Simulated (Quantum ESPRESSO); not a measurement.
Single-point calculation, with input and output: Co

- system: Co (P6₃/mmc, 2 atoms in the cell)
- method: Kohn-Sham DFT of a periodic cell, PBE, SSSP 1.3 efficiency PBE, spin-polarised (Quantum ESPRESSO 7.5)

The structure derives from a Materials Project entry. The volume is scaled by 1.04.

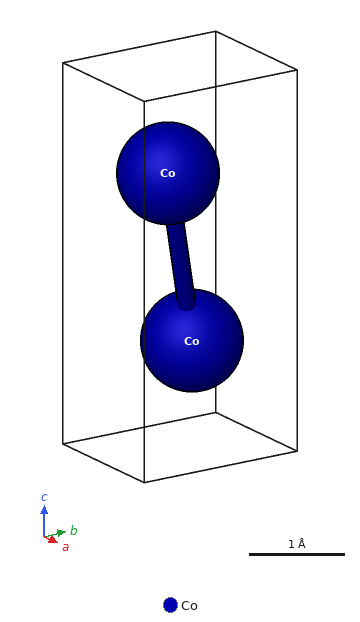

The structure (ball-and-stick view of the cell of the calculation, seen slightly off an axis).

## The input
```
&CONTROL
  calculation = 'scf'
  prefix = 'pwscf'
  outdir = './tmp'
  pseudo_dir = './pseudo'
  tprnfor = .true.
  tstress = .true.
  disk_io = 'nowf'
/
&SYSTEM
  ibrav = 0
  nat = 2
  ntyp = 1
  ecutwfc = 55
  ecutrho = 440
  nbnd = 28
  occupations = 'smearing'
  smearing = 'fd'
  degauss = 0.00367493
  nspin = 2
  starting_magnetization(1) = 0.1176
/
&ELECTRONS
  conv_thr = 4d-10
  electron_maxstep = 120
  mixing_beta = 0.3
/
ATOMIC_SPECIES
Co    58.9332 Co_pbe_v1.2.uspp.F.UPF
CELL_PARAMETERS angstrom
   2.5045299482    0.0000000000    0.0000000000
  -1.2522649741    2.1689865596    0.0000000000
   0.0000000000    0.0000000000    4.0740599388
ATOMIC_POSITIONS crystal
Co     0.6666666667    0.3333333333    0.7500000000
Co     0.3333333333    0.6666666667    0.2500000000
K_POINTS automatic
12 12 7 0 0 0
```

Run as:
```bash
OMP_NUM_THREADS=1 mpirun -n 2 pw.x -nk 2 -in pw.in > pw.out
```

## Log
```
This program is part of the open-source Quantum ESPRESSO suite
     for quantum simulation of materials; please cite
         "P. Giannozzi et al., J. Phys.:Condens. Matter 21 395502 (2009);
         "P. Giannozzi et al., J. Phys.:Condens. Matter 29 465901 (2017);
         "P. Giannozzi et al., J. Chem. Phys. 152 154105 (2020);
          URL
     in publications or presentations arising from this work. More details at

     Message from routine setup:
     using ibrav=0 with symmetry is DISCOURAGED, use correct ibrav instead

     K-points division:     npool     =       2
     Subspace diagonalization in iterative solution of the eigenvalue problem:
     a serial algorithm will be used

     G-vector sticks info
     --------------------
     sticks:   dense  smooth     PW     G-vecs:    dense   smooth      PW
     Sum         673     349    109                23283     8269    1473

     Using Slab Decomposition

     bravais-lattice index     =            0
     lattice parameter (alat)  =       4.7329  a.u.
     unit-cell volume          =     149.3506 (a.u.)^3
     number of atoms/cell      =            2
     number of atomic types    =            1
     number of electrons       =        34.00
     number of Kohn-Sham states=           28
     kinetic-energy cutoff     =      55.0000  Ry
     charge density cutoff     =     440.0000  Ry
     scf convergence threshold =      4.0E-10
     mixing beta               =       0.3000
     number of iterations used =            8  plain     mixing
     Exchange-correlation= SLA  PW   PBE  PBE
                           (   1   4   3   4   0   0   0)

     celldm(1)=   4.732876  celldm(2)=   0.000000  celldm(3)=   0.000000
     celldm(4)=   0.000000  celldm(5)=   0.000000  celldm(6)=   0.000000

     crystal axes: (cart. coord. in units of alat)
               a(1) = (   1.000000   0.000000   0.000000 )
               a(2) = (  -0.500000   0.866025   0.000000 )
               a(3) = (   0.000000   0.000000   1.626676 )

     reciprocal axes: (cart. coord. in units 2 pi/alat)
               b(1) = (  1.000000  0.577350 -0.000000 )
               b(2) = (  0.000000  1.154701  0.000000 )
               b(3) = (  0.000000 -0.000000  0.614750 )

     PseudoPot. # 1 for Co read from file:
     Co_pbe_v1.2.uspp.F.UPF
     Pseudo is Ultrasoft + core correction, Zval = 17.0
     Generated by new atomic code, or converted to UPF format
     Using radial grid of  863 points,  6 beta functions with:
                l(1) =   0
                l(2) =   0
                l(3) =   1
                l(4) =   1
                l(5) =   2
                l(6) =   2
     Q(r) pseudized with  8 coefficients,  rinner =    1.200   1.200   1.200
                                                       1.200   1.200

     atomic species   valence    mass     pseudopotential
     Co               17.00    58.93320     Co( 1.00)

     Starting magnetic structure
     atomic species   magnetization
     Co              0.118

     24 Sym. Ops., with inversion, found (12 have fractional translation)

   Cartesian axes

     site n.     atom                  positions (alat units)
         1        Co     tau(   1) = (   0.5000000   0.2886751   1.2200074  )
         2        Co     tau(   2) = (  -0.0000000   0.5773503   0.4066691  )

     number of k points=    76  Fermi-Dirac smearing, width (Ry)=  0.0037
                       cart. coord. in units 2pi/alat
        k(    1) = (   0.0000000   0.0000000   0.0000000), wk =   0.0009921
        k(    2) = (   0.0000000   0.0000000   0.0878215), wk =   0.0019841
        k(    3) = (   0.0000000   0.0000000   0.1756430), wk =   0.0019841
        k(    4) = (   0.0000000   0.0000000   0.2634645), wk =   0.0019841
        k(    5) = (   0.0000000   0.0962250   0.0000000), wk =   0.0059524
        k(    6) = (   0.0000000   0.0962250   0.0878215), wk =   0.0119048
        k(    7) = (   0.0000000   0.0962250   0.1756430), wk =   0.0119048
        k(    8) = (   0.0000000   0.0962250   0.2634645), wk =   0.0119048
        k(    9) = (   0.0000000   0.1924501   0.0000000), wk =   0.0059524
        k(   10) = (   0.0000000   0.1924501   0.0878215), wk =   0.0119048
        k(   11) = (   0.0000000   0.1924501   0.1756430), wk =   0.0119048
        k(   12) = (   0.0000000   0.1924501   0.2634645), wk =   0.0119048
        k(   13) = (   0.0000000   0.2886751   0.0000000), wk =   0.0059524
        k(   14) = (   0.0000000   0.2886751   0.0878215), wk =   0.0119048
        k(   15) = (   0.0000000   0.2886751   0.1756430), wk =   0.0119048
        k(   16) = (   0.0000000   0.2886751   0.2634645), wk =   0.0119048
        k(   17) = (   0.0000000   0.3849002   0.0000000), wk =   0.0059524
        k(   18) = (   0.0000000   0.3849002   0.0878215), wk =   0.0119048
        k(   19) = (   0.0000000   0.3849002   0.1756430), wk =   0.0119048
        k(   20) = (   0.0000000   0.3849002   0.2634645), wk =   0.0119048
        k(   21) = (   0.0000000   0.4811252   0.0000000), wk =   0.0059524
        k(   22) = (   0.0000000   0.4811252   0.0878215), wk =   0.0119048
        k(   23) = (   0.0000000   0.4811252   0.1756430), wk =   0.0119048
        k(   24) = (   0.0000000   0.4811252   0.2634645), wk =   0.0119048
        k(   25) = (   0.0000000  -0.5773503   0.0000000), wk =   0.0029762
        k(   26) = (   0.0000000  -0.5773503   0.0878215), wk =   0.0059524
        k(   27) = (   0.0000000  -0.5773503   0.1756430), wk =   0.0059524
        k(   28) = (   0.0000000  -0.5773503   0.2634645), wk =   0.0059524
        k(   29) = (   0.0833333   0.1443376   0.0000000), wk =   0.0059524
        k(   30) = (   0.0833333   0.1443376   0.0878215), wk =   0.0119048
        k(   31) = (   0.0833333   0.1443376   0.1756430), wk =   0.0119048
        k(   32) = (   0.0833333   0.1443376   0.2634645), wk =   0.0119048
        k(   33) = (   0.0833333   0.2405626   0.0000000), wk =   0.0119048
        k(   34) = (   0.0833333   0.2405626   0.0878215), wk =   0.0238095
        k(   35) = (   0.0833333   0.2405626   0.1756430), wk =   0.0238095
        k(   36) = (   0.0833333   0.2405626   0.2634645), wk =   0.0238095
        k(   37) = (   0.0833333   0.3367877   0.0000000), wk =   0.0119048
        k(   38) = (   0.0833333   0.3367877   0.0878215), wk =   0.0238095
        k(   39) = (   0.0833333   0.3367877   0.1756430), wk =   0.0238095
        k(   40) = (   0.0833333   0.3367877   0.2634645), wk =   0.0238095
        k(   41) = (   0.0833333   0.4330127   0.0000000), wk =   0.0119048
        k(   42) = (   0.0833333   0.4330127   0.0878215), wk =   0.0238095
        k(   43) = (   0.0833333   0.4330127   0.1756430), wk =   0.0238095
        k(   44) = (   0.0833333   0.4330127   0.2634645), wk =   0.0238095
        k(   45) = (   0.0833333   0.5292377   0.0000000), wk =   0.0119048
        k(   46) = (   0.0833333   0.5292377   0.0878215), wk =   0.0238095
        k(   47) = (   0.0833333   0.5292377   0.1756430), wk =   0.0238095
        k(   48) = (   0.0833333   0.5292377   0.2634645), wk =   0.0238095
        k(   49) = (   0.1666667   0.2886751   0.0000000), wk =   0.0059524
        k(   50) = (   0.1666667   0.2886751   0.0878215), wk =   0.0119048
        k(   51) = (   0.1666667   0.2886751   0.1756430), wk =   0.0119048
        k(   52) = (   0.1666667   0.2886751   0.2634645), wk =   0.0119048
        k(   53) = (   0.1666667   0.3849002   0.0000000), wk =   0.0119048
        k(   54) = (   0.1666667   0.3849002   0.0878215), wk =   0.0238095
        k(   55) = (   0.1666667   0.3849002   0.1756430), wk =   0.0238095
        k(   56) = (   0.1666667   0.3849002   0.2634645), wk =   0.0238095
        k(   57) = (   0.1666667   0.4811252   0.0000000), wk =   0.0119048
        k(   58) = (   0.1666667   0.4811252   0.0878215), wk =   0.0238095
        k(   59) = (   0.1666667   0.4811252   0.1756430), wk =   0.0238095
        k(   60) = (   0.1666667   0.4811252   0.2634645), wk =   0.0238095
        k(   61) = (   0.1666667   0.5773503   0.0000000), wk =   0.0059524
        k(   62) = (   0.1666667   0.5773503   0.0878215), wk =   0.0119048
        k(   63) = (   0.1666667   0.5773503   0.1756430), wk =   0.0119048
        k(   64) = (   0.1666667   0.5773503   0.2634645), wk =   0.0119048
        k(   65) = (   0.2500000   0.4330127   0.0000000), wk =   0.0059524
        k(   66) = (   0.2500000   0.4330127   0.0878215), wk =   0.0119048
        k(   67) = (   0.2500000   0.4330127   0.1756430), wk =   0.0119048
        k(   68) = (   0.2500000   0.4330127   0.2634645), wk =   0.0119048
        k(   69) = (   0.2500000   0.5292377   0.0000000), wk =   0.0119048
        k(   70) = (   0.2500000   0.5292377   0.0878215), wk =   0.0238095
        k(   71) = (   0.2500000   0.5292377   0.1756430), wk =   0.0238095
        k(   72) = (   0.2500000   0.5292377   0.2634645), wk =   0.0238095
        k(   73) = (   0.3333333   0.5773503   0.0000000), wk =   0.0019841
        k(   74) = (   0.3333333   0.5773503   0.0878215), wk =   0.0039683
        k(   75) = (   0.3333333   0.5773503   0.1756430), wk =   0.0039683
        k(   76) = (   0.3333333   0.5773503   0.2634645), wk =   0.0039683

     Dense  grid:    23283 G-vectors     FFT dimensions: (  32,  32,  54)

     Smooth grid:     8269 G-vectors     FFT dimensions: (  24,  24,  40)

     Check: negative core charge=   -0.000037
     Generating pointlists ...
     new r_m :   0.4114 (alat units)  1.9473 (a.u.) for type    1

     Initial potential from superposition of free atoms

     starting charge      32.0000, renormalised to      34.0000
     Starting wfcs are   26 randomized atomic wfcs +    2 random wfcs

     Self-consistent Calculation

     iteration #  1     ecut=    55.00 Ry     beta= 0.30
     Davidson diagonalization with overlap
     ethr =  1.00E-02,  avg # of iterations =  4.7

     total energy              =    -593.75132026 Ry
     estimated scf accuracy    <      14.76652734 Ry

     total magnetization       =     2.18 Bohr mag/cell
     absolute magnetization    =     2.23 Bohr mag/cell

     iteration #  2     ecut=    55.00 Ry     beta= 0.30
     Davidson diagonalization with overlap
     ethr =  1.00E-02,  avg # of iterations =  2.0

     total energy              =    -596.85738699 Ry
     estimated scf accuracy    <       0.67736536 Ry

     total magnetization       =     3.14 Bohr mag/cell
     absolute magnetization    =     3.30 Bohr mag/cell

     iteration #  3     ecut=    55.00 Ry     beta= 0.30
     Davidson diagonalization with overlap
     ethr =  1.99E-03,  avg # of iterations =  1.1

     total energy              =    -596.97781018 Ry
     estimated scf accuracy    <       0.00961565 Ry

     total magnetization       =     3.31 Bohr mag/cell
     absolute magnetization    =     3.50 Bohr mag/cell

     iteration #  4     ecut=    55.00 Ry     beta= 0.30
     Davidson diagonalization with overlap
     ethr =  2.83E-05,  avg # of iterations =  3.3

     total energy              =    -596.97961767 Ry
     estimated scf accuracy    <       0.00327491 Ry

     total magnetization       =     3.31 Bohr mag/cell
     absolute magnetization    =     3.53 Bohr mag/cell

     iteration #  5     ecut=    55.00 Ry     beta= 0.30
     Davidson diagonalization with overlap
     ethr =  9.63E-06,  avg # of iterations =  2.1

     total energy              =    -596.98035653 Ry
     estimated scf accuracy    <       0.00065986 Ry

     total magnetization       =     3.33 Bohr mag/cell
     absolute magnetization    =     3.66 Bohr mag/cell

     iteration #  6     ecut=    55.00 Ry     beta= 0.30
     Davidson diagonalization with overlap
     ethr =  1.94E-06,  avg # of iterations =  1.2

     total energy              =    -596.98046746 Ry
     estimated scf accuracy    <       0.00030057 Ry

     total magnetization       =     3.33 Bohr mag/cell
     absolute magnetization    =     3.66 Bohr mag/cell

     iteration #  7     ecut=    55.00 Ry     beta= 0.30
     Davidson diagonalization with overlap
     ethr =  8.84E-07,  avg # of iterations =  1.9

     total energy              =    -596.98058347 Ry
     estimated scf accuracy    <       0.00001718 Ry

     total magnetization       =     3.34 Bohr mag/cell
     absolute magnetization    =     3.71 Bohr mag/cell

     iteration #  8     ecut=    55.00 Ry     beta= 0.30
     Davidson diagonalization with overlap
     ethr =  5.05E-08,  avg # of iterations =  1.5

     total energy              =    -596.98058687 Ry
     estimated scf accuracy    <       0.00000292 Ry

     total magnetization       =     3.34 Bohr mag/cell
     absolute magnetization    =     3.72 Bohr mag/cell

     iteration #  9     ecut=    55.00 Ry     beta= 0.30
     Davidson diagonalization with overlap
     ethr =  8.59E-09,  avg # of iterations =  1.6

     total energy              =    -596.98058809 Ry
     estimated scf accuracy    <       0.00000018 Ry

     total magnetization       =     3.35 Bohr mag/cell
     absolute magnetization    =     3.72 Bohr mag/cell

     iteration # 10     ecut=    55.00 Ry     beta= 0.30
     Davidson diagonalization with overlap
     ethr =  5.16E-10,  avg # of iterations =  1.5

     total energy              =    -596.98058817 Ry
     estimated scf accuracy    <       0.00000003 Ry

     total magnetization       =     3.35 Bohr mag/cell
     absolute magnetization    =     3.72 Bohr mag/cell

     iteration # 11     ecut=    55.00 Ry     beta= 0.30
     Davidson diagonalization with overlap
     ethr =  8.80E-11,  avg # of iterations =  1.7

     total energy              =    -596.98058820 Ry
     estimated scf accuracy    <          3.4E-09 Ry

     total magnetization       =     3.35 Bohr mag/cell
     absolute magnetization    =     3.72 Bohr mag/cell

     iteration # 12     ecut=    55.00 Ry     beta= 0.30
     Davidson diagonalization with overlap
     ethr =  9.91E-12,  avg # of iterations =  1.5

     Magnetic moment per site  (integrated on atomic sphere of radius R)
     atom   1 (R=0.411)  charge= 15.6135  magn=  1.7584
     atom   2 (R=0.411)  charge= 15.6135  magn=  1.7584

     End of self-consistent calculation

     Number of k-points >= 100: set verbosity='high' to print the bands.

     the Fermi energy is    18.0679 ev

!    total energy              =    -596.98058822 Ry
     estimated scf accuracy    <          1.8E-10 Ry
     smearing contrib. (-TS)   =      -0.00109436 Ry
     internal energy E=F+TS    =    -596.97949386 Ry

     The total energy is F=E-TS. E is the sum of the following terms:
     one-electron contribution =    -313.35238953 Ry
     hartree contribution      =     178.13557022 Ry
     xc contribution           =     -65.34209221 Ry
     ewald contribution        =    -396.42058235 Ry

     total magnetization       =     3.35 Bohr mag/cell
     absolute magnetization    =     3.72 Bohr mag/cell

     convergence has been achieved in  12 iterations

     Forces acting on atoms (cartesian axes, Ry/au):

     atom    1 type  1   force =     0.00000000    0.00000000    0.00000000
     atom    2 type  1   force =     0.00000000    0.00000000    0.00000000

     Total force =     0.000000     Total SCF correction =     0.000000

     Computing stress (Cartesian axis) and pressure

          total   stress  (Ry/bohr**3)                   (kbar)     P=      -35.28
  -0.00018831  -0.00000000   0.00000000          -27.70       -0.00        0.00
  -0.00000000  -0.00018831   0.00000000           -0.00      -27.70        0.00
   0.00000000   0.00000000  -0.00034297            0.00        0.00      -50.45

=------------------------------------------------------------------------------=
   JOB DONE.
=------------------------------------------------------------------------------=
```

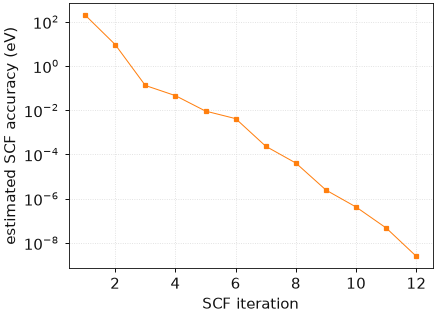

Convergence of the self-consistent field: estimated SCF accuracy against the iteration. The field takes 12 iterations in all.

## Key numbers

```json
{"quantity": "outcome", "value": "converged"}
{"quantity": "space group (tolerance 0.01 Å)", "value": "P6₃/mmc (194)"}
{"quantity": "electrons treated", "value": "34"}
{"quantity": "free energy", "value": "−8122.3347 eV"}
{"quantity": "Fermi energy", "value": "18.068 eV"}
{"quantity": "gap on the k-point mesh", "value": "none (metallic)"}
{"quantity": "net moment of the cell", "value": "3.35 μB"}
{"quantity": "integrated absolute moment", "value": "3.72 μB"}
{"quantity": "pressure", "value": "−3.53 GPa"}
{"quantity": "largest force (length of the vector)", "value": "under 0.001 eV/Å"}
{"quantity": "hardware", "value": "2 threads of Intel Xeon @ 2.50GHz (Skylake/Cascade Lake), 192 GiB of memory available, shared host"}
{"quantity": "wall time", "value": "53 s (CPU time 1.8 min)"}
{"quantity": "peak memory", "value": "0.26 GiB"}
```
